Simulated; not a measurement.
## SiC (P6_3mc): Hf_Si, q = 0

One charge state (0) of a substitutional impurity in SiC (P6_3mc), run in a cell of 108 host atoms with 1 Si taken out and 1 Hf put in.

Method: plane-wave PAW DFT, r2SCAN; relaxation and single points of a defect supercell.

### 1. Starting point

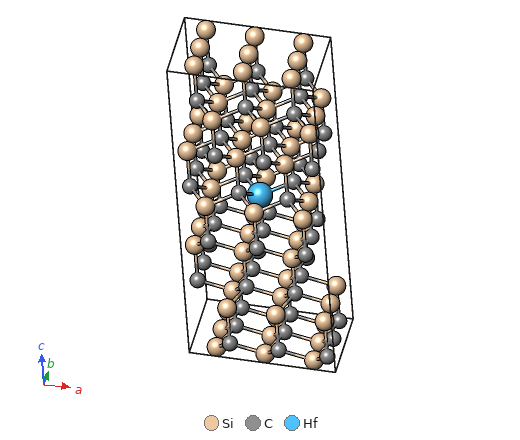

Start, viewed slightly off an axis; silicon light orange, carbon grey, hafnium blue. Some periodic images of atoms are drawn too.

The cell holds 108 atoms: 53 Si, 54 C and 1 Hf. Cell: a = 9.236 Å, b = 9.236 Å, c = 15.108 Å, α = 90.0°, β = 90.0°, γ = 120.0°. It derives from SiC (space group P6_3mc). Nearest the centre at fractional (0.667, 0.667, 0.500): Hf101 at 0.00 Å, C71 at 1.89 Å, C107 at 1.89 Å, C59 at 1.89 Å, C104 at 1.89 Å, Si77 at 3.08 Å, Si53 at 3.08 Å, Si5 at 3.08 Å.

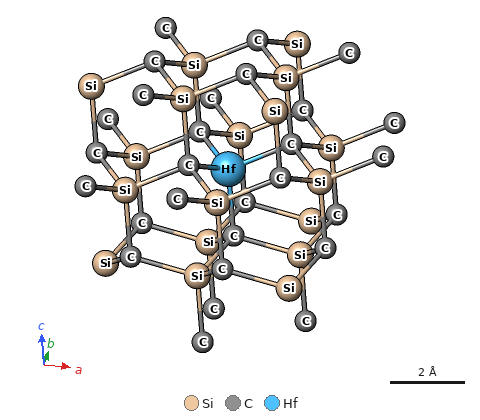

The atoms within 5 Å of the centre.

Screening for the image-charge correction: ε∞ = (7.09, 7.09, 7.35), ε0 = (10.43, 10.43, 10.95), computed on the host (DFPT, PBEsol, on the r2SCAN cell), and a cell off the functional's own equilibrium shifts the ionic part.

The cell's shortest repeat is 9.2 Å.

### 2. Geometry, r2SCAN

Random displacements of about 0.05 Å break the site symmetry at the start, so that the relaxation can reach a distorted minimum if there is one. Forces are taken at one point at (¼, ¼, ¼).

Input file q0.relax/input.yaml:

```yaml
crystal:
  lattice:
    - [9.23599493, 0.0, 0.0]
    - [-4.61799746, 7.99860624, 0.0]
    - [0.0, 0.0, 15.1078644]
  atoms:
    - { symbol: Si, position: [0.11111111, 0.22222222, 0.8329854] }
    - { symbol: Si, position: [0.22222222, 0.11111111, 0.3329854] }
[... 2 atom lines left out ...]
    - { symbol: Si, position: [0.0, 0.0, 0.49972248] }
[... 2 atom lines left out ...]
    - { symbol: C, position: [0.0, 0.0, 0.37436694] }
[... 2 atom lines left out ...]
    - { symbol: C, position: [0.22222222, 0.11111111, 0.54152848] }
[... 2 atom lines left out ...]
    - { symbol: Si, position: [0.22222222, 0.44444444, 0.3329854] }
    - { symbol: Si, position: [0.22222222, 0.44444444, 0.66650102] }
[... 7 atom lines left out ...]
    - { symbol: C, position: [0.22222222, 0.44444444, 0.54152848] }
[... 5 atom lines left out ...]
    - { symbol: Si, position: [0.0, 0.66666667, 0.49972248] }
[... 2 atom lines left out ...]
    - { symbol: C, position: [0.0, 0.66666667, 0.37436694] }
    - { symbol: C, position: [0.11111111, 0.88888889, 0.70799668] }
[... 1 atom line left out ...]
    - { symbol: C, position: [0.22222222, 0.77777778, 0.54152848] }
[... 5 atom lines left out ...]
    - { symbol: Si, position: [0.33333333, 0.0, 0.49972248] }
[... 3 atom lines left out ...]
    - { symbol: C, position: [0.44444444, 0.22222222, 0.70799668] }
[... 1 atom line left out ...]
    - { symbol: C, position: [0.55555556, 0.11111111, 0.54152848] }
[... 2 atom lines left out ...]
    - { symbol: Si, position: [0.55555556, 0.44444444, 0.3329854] }
    - { symbol: Si, position: [0.55555556, 0.44444444, 0.66650102] }
[... 1 atom line left out ...]
    - { symbol: Si, position: [0.33333333, 0.33333333, 0.49972248] }
[... 2 atom lines left out ...]
    - { symbol: C, position: [0.33333333, 0.33333333, 0.37436694] }
    - { symbol: C, position: [0.44444444, 0.55555556, 0.70799668] }
    - { symbol: C, position: [0.55555556, 0.44444444, 0.20799668] }
    - { symbol: C, position: [0.55555556, 0.44444444, 0.54152848] }
[... 2 atom lines left out ...]
    - { symbol: Si, position: [0.55555556, 0.77777778, 0.3329854] }
    - { symbol: Si, position: [0.55555556, 0.77777778, 0.66650102] }
[... 1 atom line left out ...]
    - { symbol: Si, position: [0.33333333, 0.66666667, 0.49972248] }
[... 2 atom lines left out ...]
    - { symbol: C, position: [0.33333333, 0.66666667, 0.37436694] }
    - { symbol: C, position: [0.44444444, 0.88888889, 0.70799668] }
    - { symbol: C, position: [0.55555556, 0.77777778, 0.20799668] }
    - { symbol: C, position: [0.55555556, 0.77777778, 0.54152848] }
[... 2 atom lines left out ...]
    - { symbol: Si, position: [0.88888889, 0.11111111, 0.3329854] }
    - { symbol: Si, position: [0.88888889, 0.11111111, 0.66650102] }
[... 1 atom line left out ...]
    - { symbol: Si, position: [0.66666667, 0.0, 0.49972248] }
[... 2 atom lines left out ...]
    - { symbol: C, position: [0.66666667, 0.0, 0.37436694] }
[... 2 atom lines left out ...]
    - { symbol: C, position: [0.88888889, 0.11111111, 0.54152848] }
[... 2 atom lines left out ...]
    - { symbol: Si, position: [0.88888889, 0.44444444, 0.3329854] }
    - { symbol: Si, position: [0.88888889, 0.44444444, 0.66650102] }
[... 1 atom line left out ...]
    - { symbol: Si, position: [0.66666667, 0.33333333, 0.49972248] }
[... 2 atom lines left out ...]
    - { symbol: C, position: [0.66666667, 0.33333333, 0.37436694] }
    - { symbol: C, position: [0.77777778, 0.55555556, 0.70799668] }
[... 1 atom line left out ...]
    - { symbol: C, position: [0.88888889, 0.44444444, 0.54152848] }
[... 2 atom lines left out ...]
    - { symbol: Si, position: [0.88888889, 0.77777778, 0.3329854] }
    - { symbol: Si, position: [0.88888889, 0.77777778, 0.66650102] }
[... 1 atom line left out ...]
    - { symbol: Hf, position: [0.66666667, 0.66666667, 0.49972248] }
[... 2 atom lines left out ...]
    - { symbol: C, position: [0.66666667, 0.66666667, 0.37436694] }
    - { symbol: C, position: [0.77777778, 0.88888889, 0.70799668] }
    - { symbol: C, position: [0.88888889, 0.77777778, 0.20799668] }
    - { symbol: C, position: [0.88888889, 0.77777778, 0.54152848] }
    - { symbol: C, position: [0.77777778, 0.88888889, 0.04152848] }
  host:
    repeats: [3, 3, 1]
    atoms:
      - { symbol: Si, position: [0.33333333, 0.66666667, 0.8329854] }
      - { symbol: Si, position: [0.66666667, 0.33333333, 0.3329854] }
      # ... 10 more atoms of the perfect host
basis:
  ecutwfc: 500
  xc_grid: 2
hamiltonian:
  xc: r2scan
  pseudopotentials: { kind: paw, paw: { folder: soft_1 } }
kpoints:
  mp_grid: { grid: [1, 1, 1], shift: [0.25, 0.25, 0.25] }
scf:
  occupations: { method: fixed }
  max_iter: 60
output:
  forces: true
  charged_corrections:
    epsilon: [7.09, 7.09, 7.35]
    static_epsilon: [10.43, 10.43, 10.95]
    defect_position: [0.666667, 0.666667, 0.499722]
relax:
  f_tol: 0.02
  max_steps: 80
  random_displacement: { amplitude: 0.05, seed: 7052 }
checkpoint:
  write: "../q0.relax.run"
  compress: false
  write_wavefunctions: true
  write_every: 100000
```

On the command line:

```
> dft run input.yaml --threads 4 --pin off --max-ram 15073MiB --backend cpu --events-out ev --progress --plain --runs-dir out
```

Numbers of over 12 decimals in the logs are rounded to 6 here.

Output:

```text
[... repeated set-up lines and file paths are left out, and long positions are rounded to six places ...]
Engine: dft, aarch64-unknown-linux-gnu
Pseudopotentials: kind: paw
Pseudopotential: Si, paw, valence charge 4, recommended cutoff 500 eV (meta_gga), soft_1/Si.paw
Pseudopotential: C, paw, valence charge 4, recommended cutoff 500 eV (meta_gga), soft_1/C.paw
Pseudopotential: Hf, paw, valence charge 26, recommended cutoff 500 eV (meta_gga), soft_1/Hf.paw
Functional definition: r2SCAN
  parameter k0 = 0.174
  parameter k1 = 0.065
  parameter a1 = 4.9479
  exchange = r2scan_x(k0 = k0, k1 = k1, a1 = a1)
  correlation = r2scan_c
Crystal: 108 atoms, lattice volume = 1116.095 Å³
Basis set: ecut = 500 eV, 28399 PW (Γ), exchange–correlation on 144×144×240 points (8 copies of the dense FFT grid, shifted against one another)
Bands: 335, of which v1, the nominal top of the filled ones, is band 227 counted from 1 (226 counted from 0)
Symmetry: 1 space group operations
k-points: 1
Non-local potential: Si, projectors of the file, l = 0: 2, l = 1: 2, l = 2: 1
Non-local potential: C, projectors of the file, l = 0: 2, l = 1: 2, l = 2: 1
Non-local potential: Hf, projectors of the file, l = 0: 3, l = 1: 2, l = 2: 2, l = 3: 3
PAW form: soft (Blöchl's): semilocal exchange-correlation on the pseudo side does not see the compensation charge
PAW frozen core: Si, regenerated for the run's functional (the file was generated under x = pbe(κ = 0.804, μ = 0.219515), c = pbe(β = 0.066725))
PAW frozen core: C, regenerated for the run's functional (the file was generated under x = pbe(κ = 0.804, μ = 0.219515), c = pbe(β = 0.066725))
PAW frozen core: Hf, regenerated for the run's functional (the file was generated under x = pbe(κ = 0.804, μ = 0.219515), c = pbe(β = 0.066725))
PAW one-centre angular grid: Si, 302 points (default); XC on 160 Gauss nodes
PAW one-centre angular grid: C, 302 points (default); XC on 219 of its mesh's 2255 points in the sphere
PAW one-centre angular grid: Hf, 974 points (default); XC on 224 Gauss nodes
Initial density: superposition of atomic densities (chi_scale 0.1, normalization cell, long waves kept (reshape's long-wave potential 0.78 eV rms))
Initial wavefunctions: pseudopotential atomic-orbital guess
Functional: x = r2scan, c = r2scan; τ floored in thin density (d = 2e-4 eV/Å³)
SCF iter   1: F=—  HF=-63295.222897 eV  |F-HF|=—  |Δ(HF+E_count)|=         —  Δρ=1.35e-1  dr2=2.94e2  dr2_τ=2.86e1  ethr=3.10e-3  ⟨swp⟩=4.0  Hψ=1126  notcnv=0  defer=106
preconditioner: auto → Resta (q_TF=auto, 2.348 Å⁻¹)  ε∞=3.9  [insulator: Δε(μ)=0.247 eV  Ē_g=13.861 eV  n_scr=244 (ndim 8)  ℏωp=23.5 eV  f_vac=0.000  ε∞_Penn≈3.9]
SCF iter   2: F=—  HF=-63222.820332 eV  |F-HF|=—  |Δ(HF+E_count)|=    7.24e1  Δρ=5.08e-2  dr2=3.03e1  dr2_τ=3.01e0  ethr=3.10e-3  ⟨swp⟩=4.0  Hψ=702  notcnv=0  defer=105
SCF iter   3: F=—  HF=-63223.553217 eV  |F-HF|=—  |Δ(HF+E_count)|=   7.33e-1  Δρ=2.02e-2  dr2=3.21e0  dr2_τ=2.20e-1  ethr=3.10e-3  ⟨swp⟩=4.0  Hψ=471  notcnv=0  defer=104
SCF iter   4: F=—  HF=-63223.642681 eV  |F-HF|=—  |Δ(HF+E_count)|=   8.95e-2  Δρ=9.72e-3  dr2=7.77e-1  dr2_τ=6.76e-2  ethr=7.08e-4  ⟨swp⟩=5.0  Hψ=627  notcnv=0  defer=105
SCF iter   5: F=—  HF=-63223.521002 eV  |F-HF|=—  |Δ(HF+E_count)|=   1.22e-1  Δρ=1.62e-3  dr2=2.56e-2  dr2_τ=4.71e-3  ethr=1.71e-4  ⟨swp⟩=3.0  Hψ=579  notcnv=0  defer=106
SCF iter   6: F=—  HF=-63223.523251 eV  |F-HF|=—  |Δ(HF+E_count)|=   2.25e-3  Δρ=6.26e-4  dr2=3.10e-3  dr2_τ=3.95e-4  ethr=5.64e-6  ⟨swp⟩=2.0  Hψ=514  notcnv=0  defer=106
SCF iter   7: F=—  HF=-63223.523824 eV  |F-HF|=—  |Δ(HF+E_count)|=   5.73e-4  Δρ=1.89e-4  dr2=3.32e-4  dr2_τ=1.61e-5  ethr=6.83e-7  ⟨swp⟩=2.0  Hψ=461  notcnv=0  defer=106
SCF iter   8: F=—  HF=-63223.523952 eV  |F-HF|=—  |Δ(HF+E_count)|=   1.28e-4  Δρ=3.58e-5  dr2=1.91e-5  dr2_τ=3.26e-6  ethr=7.32e-8  ⟨swp⟩=2.0  Hψ=459  notcnv=0  defer=106
SCF iter   9: F=-63223.523950 eV  HF=-63223.523951 eV  |F-HF|=5.05e-7  |Δ(HF+E_count)|=   1.41e-6  Δρ=9.88e-6  dr2=1.51e-6  dr2_τ=2.95e-7  ethr=2.20e-9  ⟨swp⟩=5.0  Hψ=971  notcnv=0
SCF 1 converged in 9 iterations: F = -63223.523950 eV  dr2 = 1.51e-6
  greatest PAW one-centre occupation: 0.998 electrons in one spin orbital (limit 2), on the Hf atom at site 100 (counted from 0), in its partial waves of l = 0
relax step   1: F+E_penalty+E_count = -63223.52395002 eV  Δ(F+E_penalty+E_count) = +0.000e0 eV  max|allowed force component| = 6.902e0 eV/Å  Δτ_max = 0.0000 Å  (9 SCF iters, dr2 threshold 1.00e-5 eV, accepted)
[... the SCF cycles and remarks between the steps are left out from here to the last step ...]
relax step   2: F+E_penalty+E_count = -63227.96189464 eV  Δ(F+E_penalty+E_count) = -4.438e0 eV  max|allowed force component| = 1.304e0 eV/Å  Δτ_max = 0.1887 Å  (7 SCF iters, dr2 threshold 1.00e-4 eV, accepted)
relax step   3: F+E_penalty+E_count = -63228.79221377 eV  Δ(F+E_penalty+E_count) = -8.303e-1 eV  max|allowed force component| = 1.723e-1 eV/Å  Δτ_max = 0.0565 Å  (6 SCF iters, dr2 threshold 1.00e-4 eV, accepted)
relax step   4: F+E_penalty+E_count = -63228.79952654 eV  Δ(F+E_penalty+E_count) = -7.313e-3 eV  max|allowed force component| = 2.140e-1 eV/Å  Δτ_max = 0.0293 Å  (6 SCF iters, dr2 threshold 1.86e-6 eV, accepted)
relax step   5: F+E_penalty+E_count = -63228.80434064 eV  Δ(F+E_penalty+E_count) = -4.814e-3 eV  max|allowed force component| = 1.635e-2 eV/Å  Δτ_max = 0.0172 Å  (5 SCF iters, dr2 threshold 2.86e-6 eV, accepted)
iter 1 solved again at ethr=2.63e-10 eV; its pass at ethr=3.10e-3 eV (dr2=1.20e-6 eV) is discarded
SCF iter   1: F=—  HF=-63228.804343 eV  |F-HF|=—  |Δ(HF+E_count)|=         —  Δρ=1.22e-5  dr2=1.20e-6  dr2_τ=2.12e-7  ethr=2.63e-10  ⟨swp⟩=1.0  Hψ=754  notcnv=0  defer=105
SCF iter   2: F=—  HF=-63228.804343 eV  |F-HF|=—  |Δ(HF+E_count)|=   6.43e-7  Δρ=6.48e-6  dr2=3.09e-7  dr2_τ=6.70e-8  ethr=2.63e-10  ⟨swp⟩=3.0  Hψ=460  notcnv=0  defer=105
SCF iter   3: F=—  HF=-63228.804343 eV  |F-HF|=—  |Δ(HF+E_count)|=   7.33e-8  Δρ=4.34e-6  dr2=1.17e-7  dr2_τ=7.15e-9  ethr=2.20e-11  ⟨swp⟩=5.0  Hψ=1020  notcnv=0
SCF iter   4: F=-63228.804343 eV  HF=-63228.804343 eV  |F-HF|=7.57e-10  |Δ(HF+E_count)|=   7.07e-8  Δρ=4.51e-7  dr2=1.83e-9  dr2_τ=1.82e-10  ethr=2.20e-11  ⟨swp⟩=4.0  Hψ=918  notcnv=0
SCF 6 converged in 4 iterations: F = -63228.804343 eV  dr2 = 1.83e-9
relax step   6: F+E_penalty+E_count = -63228.80434271 eV  Δ(F+E_penalty+E_count) = -2.073e-6 eV  max|allowed force component| = 1.626e-2 eV/Å  Δτ_max = 0.0000 Å  (4 SCF iters, accepted)
NSCF: frozen V_eff on 1 k-points
the band table was solved once a step of the walk had ended and its energy, with any forces and stress, was formed, with the checks that follow a solve (1702 applications of the Hamiltonian). They found nothing against the state; [...]
iter 1 solved again at ethr=1.00e-12 eV; its pass at ethr=3.10e-3 eV (dr2=1.85e-9 eV) is discarded
SCF iter   1: F=—  HF=-63228.804343 eV  |F-HF|=—  |Δ(HF+E_count)|=         —  Δρ=4.51e-7  dr2=1.83e-9  dr2_τ=1.82e-10  ethr=1.00e-12  ⟨swp⟩=2.0  Hψ=1143  notcnv=0
SCF iter   2: F=-63228.804343 eV  HF=-63228.804343 eV  |F-HF|=3.78e-10  |Δ(HF+E_count)|=  6.77e-10  Δρ=2.67e-7  dr2=6.15e-10  dr2_τ=1.89e-11  ethr=1.00e-12  ⟨swp⟩=3.0  Hψ=567  notcnv=0
SCF 7 converged in 2 iterations: F = -63228.804343 eV  dr2 = 6.15e-10
NSCF: frozen V_eff on 1 k-points
the band table was solved once a step of the walk had ended and its energy, with any forces and stress, was formed, with the checks that follow a solve (1067 applications of the Hamiltonian). They found nothing against the state; [...]
SCF converged after 2 iterations
Free energy (F): -63228.804343 eV
Harris-Foulkes:  -63228.804343 eV  (|F-HF|=3.78e-10)
Internal energy: -63228.804343 eV  (E = F + TS)
E sigma→0 (E₀):  -63228.804343 eV
Fermi energy:    9.388465 eV
--- Per-component energies (eV) ---
  E_band       = 1245.890732
  E_kinetic    = 7601.953554
  E_local      = -15653.332720  (includes V_loc(G=0)·N_el)
  E_nonlocal   = 2418.089420
  E_hartree    = 6874.849159
  E_xc         = -5685.291295
  E_vxc        = -6603.108146  (∫ρ·V_xc dr)
  E_paw        = -40681.315288  (= ΣΔE_a)
  E_vpaw       = -575.754984  (= ΣTr[D̂ρ^β])
  E_aug_tail   = 0.000867  (compensation charges beyond the density's cutoff)
  E_vtau       = 308.344354  (kinetic-family band-sum trace: ∫τ·v_τ [+ j·A + Jᵃ·Aᵃ] dr)
  E_ewald      = -18098.690850
  E_core_change = -5.067190  (= ΣΔE_core)
  E_smearing   = -0.000000  (= −TS)
  E_closure    = 0.000000  (closes the sum)
  Σ components = -63228.804343   (vs F -63228.804343, Δ=0.00e0)
--- Forces (eV/Å), atoms counted from 1 ---
  atom   1  Si     0.00277862    -0.00221924     0.00065994
  atom   2  Si    -0.00140040     0.00366567    -0.00589444
  [... 2 atoms left out ...]
  atom   5  Si    -0.01035343     0.00179874    -0.00634665
  [... 47 atoms left out ...]
  atom  53  Si    -0.00701748     0.00611466    -0.00487816
  [... 5 atoms left out ...]
  atom  59  C      0.00915751    -0.00104098     0.00088067
  [... 5 atoms left out ...]
  atom  65  Si    -0.00554766     0.00557620    -0.00079273
  [... 5 atoms left out ...]
  atom  71  C      0.00767539    -0.00538753    -0.00440746
  [... 5 atoms left out ...]
  atom  77  Si     0.00071989     0.00337274    -0.00053532
  [... 11 atoms left out ...]
  atom  89  Si    -0.00604741     0.01393978    -0.00717835
  [... 11 atoms left out ...]
  atom 101  Hf    -0.00184401     0.00879751    -0.00450713
  [... 2 atoms left out ...]
  atom 104  C      0.00746548     0.00170715     0.00415240
  [... 2 atoms left out ...]
  atom 107  C     -0.00033445    -0.01092889    -0.00242951
  [... 1 atom left out ...]
  max |Σ_I F_I| component: 6.96e-2 eV/Å
--- Band table (eV) ---
  k-point 0: bands = ["-52.3991", "-20.6802", "-20.6462", "-20.6180", [... 327 left out ...] "18.3289", "18.3600", "18.3754", "18.4210"]
--- Relaxed structure (6 steps of the walk, 6 accepted, 0 SCFs on fresh bases) ---
  F+E_penalty+E_count = -63228.80434271 eV   max|allowed force component| = 1.626e-2 eV/Å
  atoms:
    - { symbol: Si, position: [0.111654, 0.221872, 0.833082] }
    - { symbol: Si, position: [0.222100, 0.111407, 0.332725] }
    [... 2 atoms left out ...]
    - { symbol: Si, position: [0.003460, 0.002000, 0.500511] }
    [... 47 atoms left out ...]
    - { symbol: Si, position: [0.331567, 0.330103, 0.500509] }
    [... 5 atoms left out ...]
    - { symbol: C, position: [0.546494, 0.424798, 0.546580] }
    [... 5 atoms left out ...]
    - { symbol: Si, position: [0.330512, 0.668507, 0.500216] }
    [... 5 atoms left out ...]
    - { symbol: C, position: [0.544366, 0.789221, 0.546686] }
    [... 5 atoms left out ...]
    - { symbol: Si, position: [0.665013, 0.003032, 0.500215] }
    [... 11 atoms left out ...]
    - { symbol: Si, position: [0.665459, 0.330881, 0.500422] }
    [... 11 atoms left out ...]
    - { symbol: Hf, position: [0.665038, 0.668320, 0.497762] }
    [... 2 atoms left out ...]
    - { symbol: C, position: [0.666080, 0.667510, 0.360335] }
    [... 2 atoms left out ...]
    - { symbol: C, position: [0.908770, 0.787109, 0.546554] }
    [... 1 atom left out ...]
```

Elapsed: 3.9 min, on 4 threads of Arm Neoverse V1, shared host; peak memory 3.1 GiB; 15 min of CPU time.

Step by step:

| step | energy less that of the first step (eV) | largest force component (eV/Å) |
| --- | --- | --- |
| 1 | 0.0000 | 6.9015 |
| 2 | -4.4379 | 1.3037 |
| 3 | -5.2683 | 0.1723 |
| 4 | -5.2756 | 0.2140 |
| 5 | -5.2804 | 0.0164 |
| 6 | -5.2804 | 0.0163 |

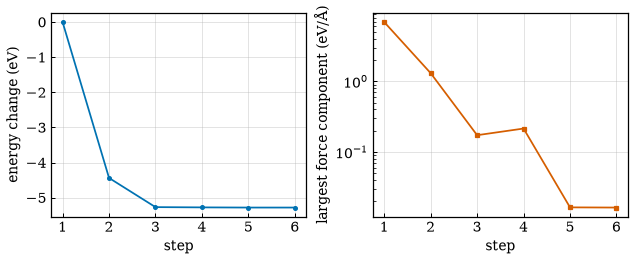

Energy and largest force along the relaxation.

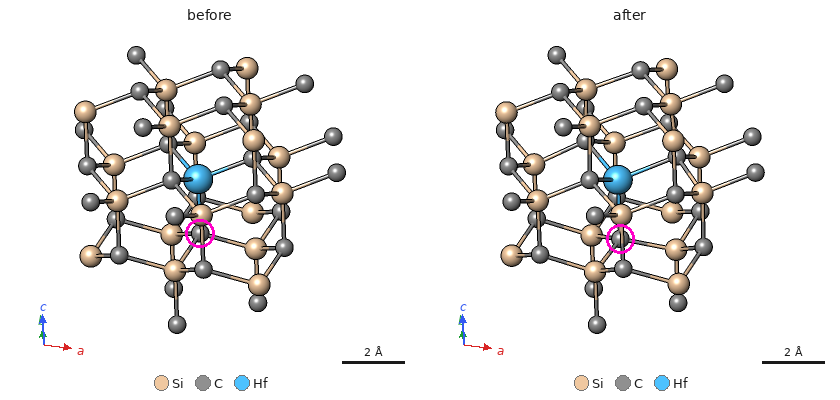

Before and after: the atoms that start within 5 Å of the centre. C104, which moves most, is ringed if it is among them.

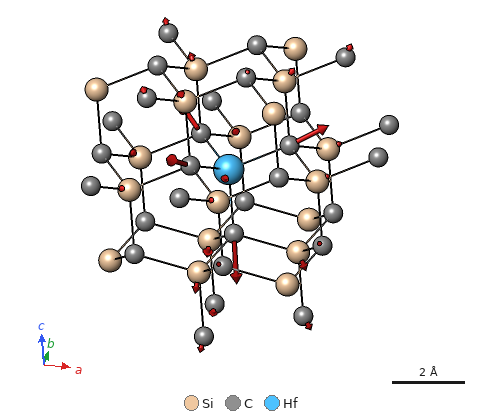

Displacements in the relaxation from the typed sites near the centre, exaggerated; the longest in the cell stands for 0.21 Å.

The atoms that moved most (Å, from the sites as typed, ahead of the random displacement):

| atom | dx | dy | dz | length |
| --- | --- | --- | --- | --- |
| C104 | -0.010 | 0.006 | -0.213 | 0.214 |
| C71 | -0.157 | 0.091 | 0.077 | 0.197 |
| C107 | 0.139 | 0.074 | 0.075 | 0.175 |
| C59 | 0.006 | -0.158 | 0.075 | 0.175 |
| Si62 | -0.024 | 0.014 | -0.057 | 0.063 |
| Si98 | 0.011 | 0.012 | -0.054 | 0.056 |
| Si50 | -0.005 | -0.016 | -0.054 | 0.056 |
| Si63 | -0.025 | 0.014 | 0.036 | 0.046 |

The largest force component ends at 0.0163 eV/Å, within the tolerance of 0.02 eV/Å. The energy fell by 5.28 eV, counted from the randomly displaced start.

Neighbours of Hf101 at the end:

| atom | distance (Å) |
| --- | --- |
| C71 | 2.069 |
| C104 | 2.076 |
| C59 | 2.083 |
| C107 | 2.084 |
| Si65 | 3.091 |
| Si77 | 3.092 |
| Si53 | 3.102 |
| Si5 | 3.104 |
| Si62 | 3.104 |
| Si50 | 3.118 |
| Si89 | 3.119 |
| Si98 | 3.119 |
| Si29 | 3.120 |
| Si63 | 3.139 |
| Si51 | 3.157 |
| Si99 | 3.158 |

[end of part 1 of 2]

[Logs are printed without paths, hosts, clocks, repeated set-up lines and the standing remarks that a program may print on its own settings, such as how far it seeks lower states.]

[Hosts, paths, dates, database ids (printed as entryN), source tags and the programs' standing remarks are cut or masked in the printed files.]

[A defect's name tells the site on which it was built; relaxed atoms can leave that site.]

[For some hosts the program warned that the k-mesh of the response run may be too coarse for force constants and the static dielectric constant; such warnings are not shown here.]
